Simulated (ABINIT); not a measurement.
# LaRh$_{3}$C: positron calculation (part 1 of 2)

- system: LaRh$_{3}$C (Pm-3m, 5 atoms in the cell)
- method: Kohn-Sham DFT of a periodic cell, LDA, JTH PAW LDA v2.0, no spin polarisation (ABINIT 10.8.3)

The structure derives from a Materials Project entry.

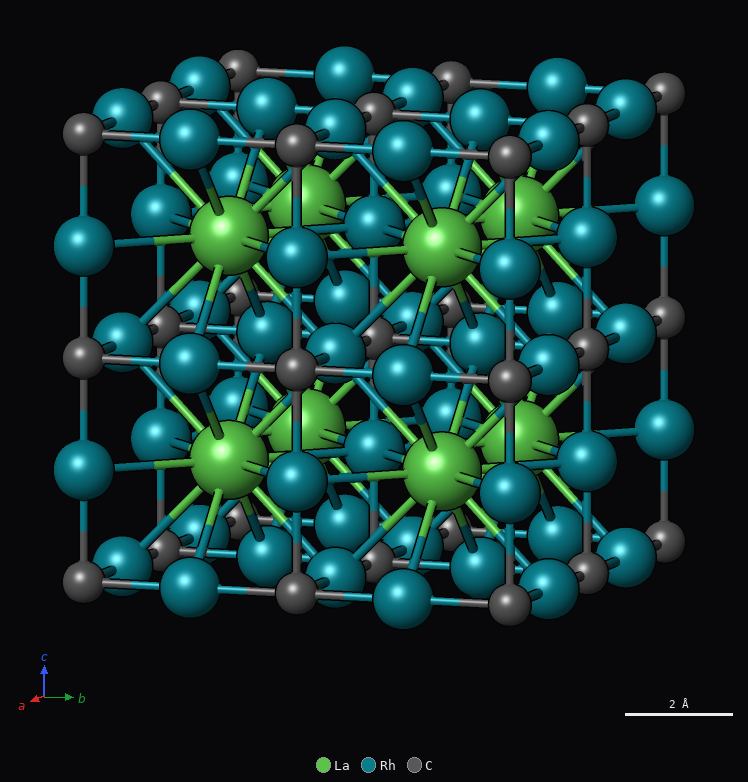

Figure 1. The structure as given in the input (ball-and-stick view of the cell of the calculation, repeated 2 × 2 × 2, seen slightly off an axis). An atom can appear more than once, as a periodic image.

## Input
```
# Datasets
ndtset 2

# Pseudopotentials
pp_dirpath "./"
pseudos "La.LDA_PW-JTH.xml, Rh.LDA_PW-JTH.xml, C.LDA_PW-JTH.xml"

# Structure
acell 3*1.0 Angstrom
rprim
     4.2669450000     0.0000000000     0.0000000000
     0.0000000000     4.2669450000     0.0000000000
     0.0000000000     0.0000000000     4.2669450000
ntypat 3
znucl 57 45 6
natom 5
typat 1 2 2 2 3
xred
            1/2            1/2            1/2
            0.0            0.0            1/2
            0.0            1/2            0.0
            1/2            0.0            0.0
            0.0            0.0            0.0

# Plane-wave basis
ecut 15.0
pawecutdg 30.0

# Exchange and correlation
ixc 7

# SCF cycle
nstep 80

# Output
iomode 3
prteig 0
prtebands 0
prtwf 0

# Dataset 1: electrons
kptopt1 1
ngkpt1 4 4 4
nshiftk1 1
shiftk1 0.0 0.0 0.0
nband1 43
occopt1 3
tsmear1 0.00183747
tolvrs1 1.0e-10
prtden1 1

# Dataset 2: positron in the electrons' density
positron2 1
ixcpositron2 1
getden2 1
kptopt2 0
nkpt2 1
kpt2 0.0 0.0 0.0
nband2 1
occopt2 2
occ2 1.0
posocc2 1.0
toldfe2 1.0e-7
nline2 10
nnsclo2 2
optforces2 0
optstress2 0
prtden2 0
```

Hardware: 1 thread of AMD EPYC (Zen 5), 32 GiB of memory available, shared host.

Command:
```bash
abinit run.abi > log 2>&1
```

## The program's output
```
.Version 10.8.3 of ABINIT
 DATASET    1 : space group Pm -3 m (#221); Bravais cP (primitive cubic)
================================================================================
 Values of the parameters that define the memory need for DATASET  1.
     intxc =       0    ionmov =       0      iscf =      17    lmnmax =      32
     lnmax =       8     mgfft =      30  mpssoang =       4    mqgrid =    3001
     natom =       5  nloc_mem =       2    nspden =       1   nspinor =       1
    nsppol =       1      nsym =      48    n1xccc =       1    ntypat =       3
    occopt =       3   xclevel =       1
       mpw =        1472          nfft =       27000          nkpt =          10
 PAW method is used; the additional fine FFT grid is defined by:
   mgfftf=        40    nfftf =     64000
================================================================================
================================================================================

 DATASET    2 : space group Pm -3 m (#221); Bravais cP (primitive cubic)
================================================================================
 Values of the parameters that define the memory need for DATASET  2.
     intxc =       0    ionmov =       0      iscf =      17    lmnmax =      32
     lnmax =       8     mgfft =      30  mpssoang =       4    mqgrid =    3001
     natom =       5  nloc_mem =       2    nspden =       1   nspinor =       1
    nsppol =       1      nsym =      48    n1xccc =       1    ntypat =       3
    occopt =       2   xclevel =       1
       mpw =         710          nfft =       27000          nkpt =           1
 PAW method is used; the additional fine FFT grid is defined by:
   mgfftf=        40    nfftf =     64000
================================================================================
================================================================================

--------------------------------------------------------------------------------
------------- Echo of variables that govern the present computation ------------
--------------------------------------------------------------------------------
 -outvars: echo values of preprocessed input variables --------
            acell      1.8897261259E+00  1.8897261259E+00  1.8897261259E+00 Bohr
              amu      1.38905500E+02  1.02905500E+02  1.20110000E+01
             ecut      1.50000000E+01 Hartree
           getden1          0
           getden2          1
              ixc           7
           jdtset        1    2
           kptopt1          1
           kptopt2          0
         kptrlatt        4    0    0      0    4    0      0    0    4
          kptrlen1     3.22534298E+01
          kptrlen2     3.00000000E+01
            natom           5
            nband1         43
            nband2          1
           ndtset           2
            ngfft          30      30      30
          ngfftdg          40      40      40
             nkpt1         10
             nkpt2          1
            nline1          4
            nline2         10
           nnsclo1          0
           nnsclo2          2
            nstep          80
             nsym          48
           ntypat           3
           occopt1          3
           occopt2          2
        optforces1          2
        optforces2          0
        optstress1          1
        optstress2          0
        pawecutdg      3.00000000E+01 Hartree
         positron1          0
         positron2          1
           prtden1          1
           prtden2          0
        prtebands           0
           prteig           0
            prtwf           0
            rprim      4.2669450000E+00  0.0000000000E+00  0.0000000000E+00
                       0.0000000000E+00  4.2669450000E+00  0.0000000000E+00
                       0.0000000000E+00  0.0000000000E+00  4.2669450000E+00
           shiftk1     0.00000000E+00  0.00000000E+00  0.00000000E+00
           shiftk2     5.00000000E-01  5.00000000E-01  5.00000000E-01
          spgroup         221
           toldfe1     0.00000000E+00 Hartree
           toldfe2     1.00000000E-07 Hartree
           tolvrs1     1.00000000E-10
           tolvrs2     0.00000000E+00
           tsmear1     1.83747000E-03 Hartree
           tsmear2     1.00000000E-02 Hartree
            typat      1  2  2  2  3
           useylm           1
           xangst      2.1334725000E+00  2.1334725000E+00  2.1334725000E+00
                       0.0000000000E+00  0.0000000000E+00  2.1334725000E+00
                       0.0000000000E+00  2.1334725000E+00  0.0000000000E+00
                       2.1334725000E+00  0.0000000000E+00  0.0000000000E+00
                       0.0000000000E+00  0.0000000000E+00  0.0000000000E+00
            xcart      4.0316787222E+00  4.0316787222E+00  4.0316787222E+00
                       0.0000000000E+00  0.0000000000E+00  4.0316787222E+00
                       0.0000000000E+00  4.0316787222E+00  0.0000000000E+00
                       4.0316787222E+00  0.0000000000E+00  0.0000000000E+00
                       0.0000000000E+00  0.0000000000E+00  0.0000000000E+00
             xred      5.0000000000E-01  5.0000000000E-01  5.0000000000E-01
                       0.0000000000E+00  0.0000000000E+00  5.0000000000E-01
                       0.0000000000E+00  5.0000000000E-01  0.0000000000E+00
                       5.0000000000E-01  0.0000000000E+00  0.0000000000E+00
                       0.0000000000E+00  0.0000000000E+00  0.0000000000E+00
            znucl       57.00000   45.00000    6.00000

================================================================================

 chkinp: Checking input parameters for consistency, jdtset=   1.

 chkinp: Checking input parameters for consistency, jdtset=   2.

================================================================================
== DATASET  1 ==================================================================

--- !DatasetInfo
iteration_state: {dtset: 1, }
dimensions: {natom: 5, nkpt: 10, mband: 43, nsppol: 1, nspinor: 1, nspden: 1, mpw: 1472, }
cutoff_energies: {ecut:  15.0, pawecutdg:  30.0, }
electrons: {nelect:   6.60000000E+01, charge:   0.00000000E+00, occopt:   3.00000000E+00, tsmear:   1.83747000E-03, }
meta: {optdriver: 0, ionmov: 0, optcell: 0, iscf: 17, paral_kgb: 0, }
...

 Exchange-correlation functional for the present dataset will be:
  LDA: Perdew-Wang 92 LSD fit to Ceperley-Alder data - ixc=7
  J.P.Perdew and Y.Wang, PRB 45, 13244 (1992)

 Real(R)+Recip(G) space primitive vectors, cartesian coordinates (Bohr,Bohr^-1):
 R(1)=  8.0633574  0.0000000  0.0000000  G(1)=  0.1240178  0.0000000  0.0000000
 R(2)=  0.0000000  8.0633574  0.0000000  G(2)=  0.0000000  0.1240178  0.0000000
 R(3)=  0.0000000  0.0000000  8.0633574  G(3)=  0.0000000  0.0000000  0.1240178
 Unit cell volume ucvol=  5.2426122E+02 bohr^3
 Angles (23,13,12)=  9.00000000E+01  9.00000000E+01  9.00000000E+01 degrees

 Coarse grid specifications (used for wave-functions):

 getcut: wavevector=  0.0000  0.0000  0.0000  ngfft=  30  30  30
         ecut(hartree)=     15.000   => boxcut(ratio)=   2.13400

 Fine grid specifications (used for densities):

 getcut: wavevector=  0.0000  0.0000  0.0000  ngfft=  40  40  40
         ecut(hartree)=     30.000   => boxcut(ratio)=   2.01196

--- Pseudopotential description ------------------------------------------------
- pspini: atom type   1  psp file is ./La.LDA_PW-JTH.xml
 Pseudopotential format is: paw10
 basis_size (lnmax)=  8 (lmn_size= 32), orbitals=   0   0   1   1   2   2   3   3
 Spheres core radius: rc_sph= 2.51647158
 Shapefunction is SIN type: shapef(r)=[sin(pi*r/rshp)/(pi*r/rshp)]**2
 Radius for shape functions =  1.95079210
 Compensation charge density is not taken into account in XC energy/potential

- pspini: atom type   2  psp file is ./Rh.LDA_PW-JTH.xml
 Pseudopotential format is: paw10
 basis_size (lnmax)=  6 (lmn_size= 18), orbitals=   0   0   1   1   2   2
 Spheres core radius: rc_sph= 2.21251062
 Shapefunction is SIN type: shapef(r)=[sin(pi*r/rshp)/(pi*r/rshp)]**2
 Radius for shape functions =  2.00372819
 Compensation charge density is not taken into account in XC energy/potential

- pspini: atom type   3  psp file is ./C.LDA_PW-JTH.xml
 Pseudopotential format is: paw10
 basis_size (lnmax)=  4 (lmn_size=  8), orbitals=   0   0   1   1
 Spheres core radius: rc_sph= 1.50736703
 Shapefunction is SIN type: shapef(r)=[sin(pi*r/rshp)/(pi*r/rshp)]**2
 Radius for shape functions =  1.30052589
 Compensation charge density is not taken into account in XC energy/potential

   8.76810319E+03                                ecore*ucvol(ha*bohr**3)
--------------------------------------------------------------------------------

================================================================================

--- !BeginCycle
iteration_state: {dtset: 1, }
solver: {iscf: 17, nstep: 80, nline: 4, wfoptalg: 10, }
tolerances: {tolvrs: 1.00E-10, }
...

     iter   Etot(hartree)      deltaE(h)  residm     nres2
 ETOT  1  -368.68195082465    -3.687E+02 3.451E+00 1.611E+02
 ETOT  2  -375.53260562005    -6.851E+00 9.254E-01 2.465E+02
 ETOT  3  -373.52384657410     2.009E+00 1.681E-01 4.133E+01
 ETOT  4  -373.30724278066     2.166E-01 7.971E-02 2.027E+01
 ETOT  5  -373.17059423175     1.366E-01 3.752E-02 9.936E+00
 ETOT  6  -373.05477526291     1.158E-01 1.931E-02 2.324E+00
 ETOT  7  -373.02783757807     2.694E-02 9.255E-02 2.685E-01
 ETOT  8  -373.02486700242     2.971E-03 1.178E-01 4.657E-03
 ETOT  9  -373.02509126093    -2.243E-04 4.095E-02 2.107E-03
 ETOT 10  -373.02513883504    -4.757E-05 7.759E-02 4.716E-03
 ETOT 11  -373.02508774872     5.109E-05 4.664E-03 4.206E-04
 ETOT 12  -373.02508828097    -5.323E-07 1.858E-03 1.696E-04
 ETOT 13  -373.02508685081     1.430E-06 1.610E-03 6.802E-06
 ETOT 14  -373.02508698443    -1.336E-07 2.639E-03 5.851E-06
 ETOT 15  -373.02508695355     3.088E-08 3.406E-03 1.707E-06
 ETOT 16  -373.02508695102     2.532E-09 2.323E-03 2.484E-08
 ETOT 17  -373.02508695240    -1.378E-09 1.955E-03 2.854E-09
 ETOT 18  -373.02508695241    -9.663E-12 1.568E-03 6.258E-10
 ETOT 19  -373.02508695241    -1.137E-13 7.841E-04 6.514E-11

 At SCF step   19       nres2   =  6.51E-11 < tolvrs=  1.00E-10 =>converged.

 Cartesian components of stress tensor (hartree/bohr^3)
  sigma(1 1)=  4.46415783E-04  sigma(3 2)=  0.00000000E+00
  sigma(2 2)=  4.46415783E-04  sigma(3 1)=  0.00000000E+00
  sigma(3 3)=  4.46415783E-04  sigma(2 1)=  0.00000000E+00

--- !ResultsGS
iteration_state: {dtset: 1, }
comment   : Summary of ground state results
lattice_vectors:
- [  8.0633574,   0.0000000,   0.0000000, ]
- [  0.0000000,   8.0633574,   0.0000000, ]
- [  0.0000000,   0.0000000,   8.0633574, ]
lattice_lengths: [   8.06336,    8.06336,    8.06336, ]
lattice_angles: [ 90.000,  90.000,  90.000, ] # degrees, (23, 13, 12)
lattice_volume:   5.2426122E+02
convergence: {deltae: -1.137E-13, res2:  6.514E-11, residm:  7.841E-04, diffor: null, }
etotal    :  -3.73025087E+02
entropy   :   0.00000000E+00
fermie    :   4.13348840E-01
cartesian_stress_tensor: # hartree/bohr^3
- [  4.46415783E-04,   0.00000000E+00,   0.00000000E+00, ]
- [  0.00000000E+00,   4.46415783E-04,   0.00000000E+00, ]
- [  0.00000000E+00,   0.00000000E+00,   4.46415783E-04, ]
pressure_GPa:  -1.3134E+01
xred      :
- [  5.0000E-01,   5.0000E-01,   5.0000E-01, La]
- [  0.0000E+00,   0.0000E+00,   5.0000E-01, Rh]
- [  0.0000E+00,   5.0000E-01,   0.0000E+00, Rh]
- [  5.0000E-01,   0.0000E+00,   0.0000E+00, Rh]
- [  0.0000E+00,   0.0000E+00,   0.0000E+00,  C]
cartesian_forces: # hartree/bohr
- [ -0.00000000E+00,  -0.00000000E+00,  -0.00000000E+00, ]
- [ -0.00000000E+00,  -0.00000000E+00,  -0.00000000E+00, ]
- [ -0.00000000E+00,  -0.00000000E+00,  -0.00000000E+00, ]
- [ -0.00000000E+00,  -0.00000000E+00,  -0.00000000E+00, ]
- [ -0.00000000E+00,  -0.00000000E+00,  -0.00000000E+00, ]
force_length_stats: {min:   0.00000000E+00, max:   0.00000000E+00, mean:   0.00000000E+00, }
...

 Integrated electronic density in atomic spheres:
 ------------------------------------------------
 Atom  Sphere_radius  Integrated_density
    1        2.51647          8.05832039
    2        2.21251         14.91978189
    3        2.21251         14.91978189
    4        2.21251         14.91978189
    5        1.50737          2.29258220

================================================================================

 ----iterations are completed or convergence reached----

 Mean square residual over all n,k,spin=   58.635E-07; max=  78.408E-05
 reduced coordinates (array xred) for    5 atoms
       0.500000000000      0.500000000000      0.500000000000
       0.000000000000      0.000000000000      0.500000000000
       0.000000000000      0.500000000000      0.000000000000
       0.500000000000      0.000000000000      0.000000000000
       0.000000000000      0.000000000000      0.000000000000
 rms dE/dt=  0.0000E+00; max dE/dt=  0.0000E+00; dE/dt below (all hartree)
    1       0.000000000000      0.000000000000      0.000000000000
    2       0.000000000000      0.000000000000      0.000000000000
    3       0.000000000000      0.000000000000      0.000000000000
    4       0.000000000000      0.000000000000      0.000000000000
    5       0.000000000000      0.000000000000      0.000000000000

 cartesian coordinates (angstrom) at end:
    1      2.13347250000000     2.13347250000000     2.13347250000000
    2      0.00000000000000     0.00000000000000     2.13347250000000
    3      0.00000000000000     2.13347250000000     0.00000000000000
    4      2.13347250000000     0.00000000000000     0.00000000000000
    5      0.00000000000000     0.00000000000000     0.00000000000000
```

Cost: the ABINIT run behind this (5 atoms in its input) took 26 s of wall time on one thread of AMD EPYC 9R45 (Zen 5). The machine was shared, so the time is rough.
